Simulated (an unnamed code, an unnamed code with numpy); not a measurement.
## C (Diamond): strain of the first free axis against imposed strain, fitted and tested on a withheld row

System: C (Diamond), 2 C in the cell. From the study “C (Diamond) under biaxial strain, [001] free”.

Method: DFT r2SCAN, scalar-relativistic, plane waves, PAW; PAW set soft_1 (unnamed code). Settings shared by all rows: cutoff 500 eV, 8×8×8 k-mesh. Under compression the gap changes by -128 meV for each per cent of compression (line through 5 points, worst residual 1 meV). Under tension the gap changes by -358 meV for each per cent of tension (line through 5 points, worst residual 4 meV). The strain splits the valence top: the next level lies 98 meV below it at -0.5 % and 95 meV below it at +0.5 %. Without spin–orbit coupling, spacings that are not well above its splitting, and the hole masses, are not those of the real crystal. Semilocal functionals usually give gaps that are too small, and light masses that are too light along with them.

In-plane strain imposed, axis [001] free.

Computed values, one withheld:

```csv
imposed strain,strain of the first free axis
-0.02,?
-0.015,0.00329
-0.01,0.00217
-0.005,0.00109
0,0.00000
0.005,-0.00109
0.01,-0.00214
0.015,-0.00320
0.02,-0.00426
```

**Question.** What strain of the first free axis should the row at imposed strain = -0.02 hold? Fit a suitable law to the other rows.

**Law.** Within linear elasticity a free axis answers in proportion to the imposed strain x; a constant takes up the residual stress of the start and a quadratic term the anharmonic part. In symbols, η = c0 + c1 x + c2 x².

**Fit.** Least squares on 8 rows gives c0 = -2.1429e-6, c1 = -0.216357 and c2 = 0.185714.

```csv
imposed strain,computed,fit,computed − fit
-0.015,0.00329,0.003285,0.000005
-0.01,0.00217,0.002180,-0.000010
-0.005,0.00109,0.001084,0.000006
0,0.00000,-0.000002,0.000002
0.005,-0.00109,-0.001079,-0.000011
0.01,-0.00214,-0.002147,0.000007
0.015,-0.00320,-0.003206,0.000006
0.02,-0.00426,-0.004255,-0.000005
```

The ratio is c1 = -0.216, which is −2C12/C11.

**Prediction.** At imposed strain = -0.02 the law predicts 0.004399. The computed value is 0.00440, within one unit of its last digit of the prediction. The row lies beyond the fitted rows, so this is an extrapolation. The miss is of the size of the rounding of the printed values.

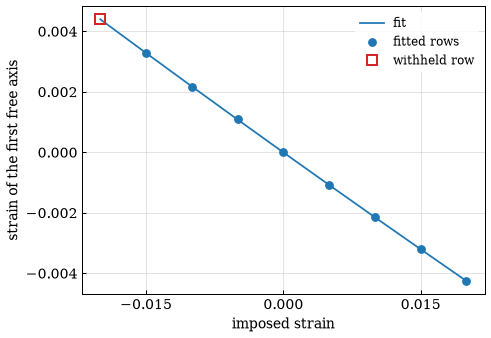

The rows, the fitted law and the withheld row.

Wall times in the study that this comes from, which may hold more runs than are used here (unnamed code, r2SCAN, C, 2 atoms, k-mesh 8×8×8, cutoff 500 eV), all on 4 threads of Intel Xeon Platinum 8559C (Emerald Rapids), shared host:

| run | dense mesh | runs | wall time |
| --- | --- | --- | --- |
| SCF | – | 18 | 0.32 to 1.5 s each |
| cell relaxation | – | 2 | 0.63 to 0.84 s each |
| SCF, dense-mesh levels and bands, from a saved state | 16×16×16 | 1 | 0.52 s |
| SCF and states at listed k-points, from a saved state | – | 20 | 0.33 to 0.63 s each |
| SCF, dense-mesh levels and bands, from a saved state | 12×12×12 | 8 | 0.61 to 0.7 s each |

Each time is that of one step. Some steps read the files of earlier runs, which need not all be listed here.

[Launcher and loader lines and one remark on files are left out of these logs.]

[Logs are printed without paths, hosts, clocks, repeated set-up lines and the standing remarks that a program may print on its own settings, such as how far it seeks lower states.]

[Hosts, paths, dates, database ids (printed as entryN), source tags and the programs' standing remarks are cut or masked in the printed files.]
